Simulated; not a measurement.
# C2H6OSSi: a spread of methods and bases, part 2 of 2

Gaussian basis; the settings change from run to run. The steps go on from the part before.

## Step 7: revPBE0/cc-pVTZ-DK

Options: multiplicity 3, a grid of angular degree 11, a point charge of 2.00 e beside it, D4 dispersion.

Contents of in.yaml:

```yaml
crystal:
  periodic: [false, false, false]
  atoms:
    - {symbol: C, position_ang: [-1.355926, -0.183697, 0.523601]}
    - {symbol: C, position_ang: [0.097103, 0.139110, 0.333481]}
    - {symbol: O, position_ang: [0.426609, 1.217916, 1.137769]}
    - {symbol: Si, position_ang: [1.009755, -0.261026, -1.237742]}
    - {symbol: S, position_ang: [1.255326, -1.368588, 0.520208]}
    - {symbol: H, position_ang: [-1.555728, -0.418526, 1.572327]}
    - {symbol: H, position_ang: [-1.655540, -1.032714, -0.089619]}
    - {symbol: H, position_ang: [-1.957157, 0.685984, 0.245897]}
    - {symbol: H, position_ang: [1.367369, 1.402058, 1.057694]}
    - {symbol: H, position_ang: [0.324339, -0.883363, -2.395455]}
    - {symbol: H, position_ang: [2.109249, 0.645846, -1.647559]}
basis:
  gaussian: {orbitals: cc-pVTZ-DK, final_grid: {core_spheres: 5, valence_spheres: 4, degree: 11}, point_charges: [{charge: 2.00, position_ang: [6.280, -0.052, 0.501]}]}
magnetization: {spin_polarized: true, initial_magnetization: 2}
hamiltonian: {xc: {name: revPBE0}, dispersion: d4}
```

Launch:

```console
$ dft run in.yaml --threads 4 --pin off --events-out ev --progress --plain --max-ram 10444MiB
```

The program printed:

```text
Functional definition: revPBE0
  name "revPBE0"
  cite "Zhang & Yang, Phys. Rev. Lett. 80, 890 (1998) doi:10.1103/PhysRevLett.80.890"
  cite "Adamo & Barone, J. Chem. Phys. 110, 6158 (1999) doi:10.1063/1.478522"
  cite "Perdew, Burke & Ernzerhof, Phys. Rev. Lett. 77, 3865 (1996) doi:10.1103/PhysRevLett.77.3865"
  parameter a = 0.25
  parameter kappa = 1.245
  parameter beta = 0.06672455060314922
  exchange = (1 - a)*pbe_x(kappa = kappa, mu = beta*pi^2/3) + a*exact_x
  correlation = pbe_c(beta = beta)
1446 factors; their error is unknown
mean field evaluation 1: about -22965.7556 eV, gradient 3.9e1 eV
mean field evaluation 2: about -22948.4387 eV, gradient 7.1e1 eV
mean field evaluation 4: about -22972.4552 eV, gradient 6.1e0 eV
mean field evaluation 8: about -22972.6909 eV, gradient 5.1e-1 eV
mean field evaluation 16: about -22972.9453 eV, gradient 1.0e0 eV
mean field evaluation 32: about -22972.6680 eV, gradient 4.8e0 eV
mean field -22973.00651454 eV, -844.2424177464 hartree, gradient 1.0e-5 eV, S^2 2.012295; 7 other end points of the search recorded, 0 dependent functions left out
reference -22973.00654573 eV, -844.2424188925 hartree; 29, 27 occupied and 213, 215 virtual orbitals, 1446 factors
Total energy: -22973.66982525 eV, -844.2667939653 hartree
Relativity: scalar
```

It took 16 s on 4 threads of Arm Neoverse V2, shared host; peak memory 1.2 GiB.

⟨S²⟩ 2.012.

## Step 8: wB97X-V/aug-cc-pVDZ

Options: multiplicity 3.

Changes to in.yaml since step 7:

```diff
@@ -15,4 +15,4 @@
 basis:
-  gaussian: {orbitals: cc-pVTZ-DK, final_grid: {core_spheres: 5, valence_spheres: 4, degree: 11}, point_charges: [{charge: 2.00, position_ang: [6.280, -0.052, 0.501]}]}
+  gaussian: {orbitals: aug-cc-pVDZ}
 magnetization: {spin_polarized: true, initial_magnetization: 2}
-hamiltonian: {xc: {name: revPBE0}, dispersion: d4}
+hamiltonian: {xc: {name: wB97X-V}}
```

Same command.

The program printed:

```text
Functional definition: wB97X-V
  name "wB97X-V"
  cite "Mardirossian & Head-Gordon, Phys. Chem. Chem. Phys. 16, 9904 (2014) doi:10.1039/C3CP54374A"
  cite "Becke, J. Chem. Phys. 107, 8554 (1997) doi:10.1063/1.475007"
  cite "Vydrov & Van Voorhis, J. Chem. Phys. 133, 244103 (2010) doi:10.1063/1.3521275"
  parameter omega = 0.3/bohr
  parameter cx = 0.167
  parameter cx1 = 0.603
  parameter cx2 = 1.194
  parameter css0 = 0.556
  parameter css1 = -0.257
  parameter cos0 = 1.219
  parameter cos1 = -1.850
  parameter b = 6.0
  parameter c = 0.01
  exchange = spin_sum(e_x_unif_sr(omega)*poly(b97_u_x, 1 - cx, cx1, cx2)) + cx*exact_x_sr(omega) + exact_x_lr(omega)
  correlation = spin_sum(e_c_pw_same_spin*poly(b97_u_same, css0, css1))
      + integral(e_c_pw_opposite_spin*poly(b97_u_opposite, cos0, cos1)) + vv10(b, c)
1692 factors; their error is unknown
715 factors; integrals over basis functions are off by at most 8.1e-6 eV
mean field evaluation 1: about -22916.2549 eV, gradient 3.6e1 eV
mean field evaluation 2: about -22915.4278 eV, gradient 4.1e1 eV
mean field evaluation 4: about -22922.5791 eV, gradient 2.5e0 eV
mean field evaluation 8: about -22922.6505 eV, gradient 3.1e-1 eV
mean field evaluation 16: about -22922.8452 eV, gradient 2.3e-1 eV
mean field evaluation 32: about -22923.0528 eV, gradient 1.1e0 eV
mean field -22923.06776055 eV, -842.4072023870 hartree, gradient 1.7e-5 eV, S^2 2.011503; 6 other end points of the search recorded, 0 dependent functions left out
reference -22923.06776219 eV, -842.4072024471 hartree; 29, 27 occupied and 148, 150 virtual orbitals, 1692 factors
Total energy: -22923.06776219 eV, -842.4072024471 hartree
```

It took 44 s on 4 threads of Arm Neoverse V2, shared host; peak memory 1.4 GiB.

⟨S²⟩ 2.012.

## Step 9: wB97M-V/aug-cc-pVTZ

This run has atoms shaken by 0.15 Å.

Contents of in.yaml:

```yaml
crystal:
  periodic: [false, false, false]
  atoms:
    - {symbol: C, position_ang: [-1.183024, -0.244490, 0.494036]}
    - {symbol: C, position_ang: [0.326176, 0.293604, 0.335438]}
    - {symbol: O, position_ang: [0.364040, 0.926973, 1.089433]}
    - {symbol: Si, position_ang: [0.924843, -0.051833, -1.295797]}
    - {symbol: S, position_ang: [1.445324, -1.530773, 0.720835]}
    - {symbol: H, position_ang: [-1.535819, -0.446011, 1.639937]}
    - {symbol: H, position_ang: [-1.656594, -1.344866, 0.202949]}
    - {symbol: H, position_ang: [-1.732743, 0.739655, 0.465109]}
    - {symbol: H, position_ang: [1.298546, 1.390560, 1.126041]}
    - {symbol: H, position_ang: [0.293508, -1.035713, -2.596548]}
    - {symbol: H, position_ang: [2.120027, 0.615884, -1.636035]}
basis:
  gaussian: {orbitals: aug-cc-pVTZ}
hamiltonian: {xc: {name: wB97M-V}}
```

The command is unchanged.

The program printed:

```text
Functional definition: wB97M-V
  name "wB97M-V"
  cite "Mardirossian & Head-Gordon, J. Chem. Phys. 144, 214110 (2016) doi:10.1063/1.4952647"
  cite "Becke, J. Chem. Phys. 107, 8554 (1997) doi:10.1063/1.475007"
  cite "Vydrov & Van Voorhis, J. Chem. Phys. 133, 244103 (2010) doi:10.1063/1.3521275"
  # Of w^i u^j: cxij and so on, Table III.
  parameter omega = 0.3/bohr
  parameter cx = 0.15
  parameter cx01 = 1.007
  parameter cx10 = 0.259
  parameter css00 = 0.443
  parameter css04 = -1.437
  parameter css10 = -4.535
  parameter css20 = -3.390
  parameter css43 = 4.278
  parameter cos00 = 1.000
  parameter cos10 = 1.358
  parameter cos20 = 2.924
  parameter cos21 = -8.812
  parameter cos60 = -1.390
  parameter cos61 = 9.142
  parameter b = 6.0
  parameter c = 0.01
  gx(w, u) = 1 - cx + cx01*u + cx10*w
  gss(w, u) = css00 + css04*u^4 + css10*w + css20*w^2 + css43*w^4*u^3
  gos(w, u) = cos00 + cos10*w + (cos20 + cos21*u)*w^2 + (cos60 + cos61*u)*w^6
  exchange = spin_sum(e_x_unif_sr(omega)*gx(b97_w, b97_u_x)) + cx*exact_x_sr(omega) + exact_x_lr(omega)
  correlation = spin_sum(e_c_pw_mod_same_spin*gss(b97_w, b97_u_same))
      + integral(e_c_pw_mod_opposite_spin*gos(b97_w_opposite, b97_u_opposite)) + vv10(b, c)
1671 factors; their error is unknown
582 factors; integrals over basis functions are off by at most 2.0e-5 eV
mean field evaluation 1: about -22913.5062 eV, gradient 5.8e1 eV
mean field evaluation 2: about -22913.4029 eV, gradient 6.0e1 eV
mean field evaluation 4: about -22920.7335 eV, gradient 2.2e0 eV
mean field evaluation 8: about -22920.7534 eV, gradient 8.9e-2 eV
mean field evaluation 16: about -22920.7782 eV, gradient 5.2e-4 eV
mean field -22920.77816403 eV, -842.3230612666 hartree, gradient 7.8e-5 eV, S^2 0.000000; 0 other end points of the search recorded, 0 dependent functions left out
reference -22920.77825517 eV, -842.3230646162 hartree; 28, 28 occupied and 348, 348 virtual orbitals, 1671 factors
Total energy: -22920.77825517 eV, -842.3230646162 hartree
```

Wall time 18 s (4 threads of Arm Neoverse V2, shared host); peak memory 1.6 GiB.

## Step 10: SVWN5/def2-TZVPD

Set apart from the defaults: high accuracy, the search for lower states set to light.

Contents of in.yaml:

```yaml
crystal:
  periodic: [false, false, false]
  atoms:
    - {symbol: C, position_ang: [-1.355926, -0.183697, 0.523601]}
    - {symbol: C, position_ang: [0.097103, 0.139110, 0.333481]}
    - {symbol: O, position_ang: [0.426609, 1.217916, 1.137769]}
    - {symbol: Si, position_ang: [1.009755, -0.261026, -1.237742]}
    - {symbol: S, position_ang: [1.255326, -1.368588, 0.520208]}
    - {symbol: H, position_ang: [-1.555728, -0.418526, 1.572327]}
    - {symbol: H, position_ang: [-1.655540, -1.032714, -0.089619]}
    - {symbol: H, position_ang: [-1.957157, 0.685984, 0.245897]}
    - {symbol: H, position_ang: [1.367369, 1.402058, 1.057694]}
    - {symbol: H, position_ang: [0.324339, -0.883363, -2.395455]}
    - {symbol: H, position_ang: [2.109249, 0.645846, -1.647559]}
basis:
  gaussian: {orbitals: def2-TZVPD}
hamiltonian: {xc: {name: SVWN5}}
accuracy: high
scf: {lower_state_search: light}
output: {forces: true}
```

Same command.

The program printed:

```text
Functional definition: SVWN5
  name "SVWN5"
  cite "Dirac, Proc. Camb. Phil. Soc. 26, 376 (1930) doi:10.1017/S0305004100016108"
  cite "Slater, Phys. Rev. 81, 385 (1951) doi:10.1103/PhysRev.81.385"
  cite "Vosko, Wilk & Nusair, Can. J. Phys. 58, 1200 (1980) doi:10.1139/p80-159"
  exchange = slater_x
  correlation = vwn5_c
4271 factors; integrals over basis functions are off by at most 4.1e-9 eV
mean field evaluation 1: about -22816.0602 eV, gradient 8.2e1 eV
mean field evaluation 2: about -22690.2389 eV, gradient 2.2e2 eV
mean field evaluation 4: about -22829.7987 eV, gradient 2.5e1 eV
mean field evaluation 8: about -22830.9111 eV, gradient 5.8e-1 eV
mean field evaluation 16: about -22830.9121 eV, gradient 3.2e-4 eV
mean field -22830.91206440 eV, -839.0205430188 hartree, gradient 4.2e-8 eV, S^2 0.000000; 0 other end points of the search recorded, 0 dependent functions left out
the calculation of the forces begins
reference -22830.91207028 eV, -839.0205432348 hartree; 28, 28 occupied and 229, 229 virtual orbitals, 4271 factors
Total energy: -22830.91207028 eV, -839.0205432348 hartree
Atom 0 at    -1.355926    -0.183697     0.523601 Å, force     0.605172     0.139340    -0.118251 eV/Å
Atom 1 at     0.097103     0.139110     0.333481 Å, force    -0.203181     0.058665     0.201955 eV/Å
Atom 2 at     0.426609     1.217916     1.137769 Å, force    -0.752979    -0.365025    -0.114330 eV/Å
Atom 3 at     1.009755    -0.261026    -1.237742 Å, force    -0.089161     0.025333     0.150895 eV/Å
Atom 4 at     1.255326    -1.368588     0.520208 Å, force    -0.044003     0.040660     0.042561 eV/Å
Atom 5 at    -1.555728    -0.418526     1.572327 Å, force    -0.034212    -0.063355     0.313034 eV/Å
Atom 6 at    -1.655540    -1.032714    -0.089619 Å, force    -0.072326    -0.250964    -0.183559 eV/Å
Atom 7 at    -1.957157     0.685984     0.245897 Å, force    -0.163590     0.251973    -0.077727 eV/Å
Atom 8 at     1.367369     1.402058     1.057694 Å, force     0.709910     0.145857    -0.053330 eV/Å
Atom 9 at     0.324339    -0.883363    -2.395455 Å, force    -0.098172    -0.102509    -0.140377 eV/Å
Atom 10 at     2.109249     0.645846    -1.647559 Å, force     0.142543     0.120024    -0.020872 eV/Å
Dipole moment:    -0.021688     0.155422    -0.301093 e Å
```

Run time: 14 s. Hardware: 4 threads of Arm Neoverse V2, shared host; peak memory 1.8 GiB.

Largest force 0.845 eV/Å, dipole 1.63 D.

## Step 11: All runs side by side

```csv
level,charge,multiplicity,geometry,functions,energy (eV),time
HF/cc-pVTZ,0,1,relaxed,242,-22874.539,2.7 s
PBE0-DH/cc-pVTZ,0,1,relaxed,242,-22921.137,4.3 s
PBE/6-31++G**,0,1,shaken,139,-22913.231,1.2 s
HSE06/aug-cc-pVTZ,1,2,relaxed,376,-22912.750,28 s
BCCD(T)/6-31++G**,0,1,relaxed,139,-22892.381,13 s
revPBE0/cc-pVTZ-DK,0,3,"relaxed, point charge",242,-22973.670,16 s
wB97X-V/aug-cc-pVDZ,0,3,relaxed,177,-22923.068,44 s
wB97M-V/aug-cc-pVTZ,0,1,shaken,376,-22920.778,18 s
SVWN5/def2-TZVPD,0,1,relaxed,257,-22830.912,14 s
```

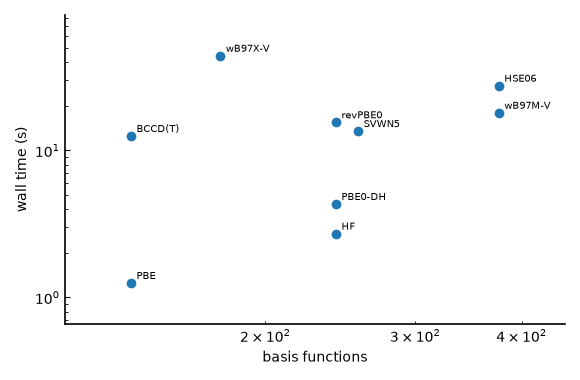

Wall time against the number of basis functions (shared host).

## Step 12: Summary of results

What follows sums up all 2 parts.

```
                                         quantity                      value
                                             runs                          9
                                         quickest       PBE/6-31++G**, 1.2 s
                                          slowest  wB97X-V/aug-cc-pVDZ, 44 s
spread of total energies, same state and geometry                    90.2 eV
                  dipole, same state and geometry             1.63 to 2.27 D
```

What this shows: wB97X-V/aug-cc-pVDZ took 35 times as long as PBE/6-31++G**. The jobs differ in tasks and options as well as level. The totals spread over 90 eV; they can't be compared across methods or bases. At the PBE0-D4/def2-TZVP geometry and in the same state, the sound runs without point charges leave forces up to 1.27 eV/Å (HF/cc-pVTZ).
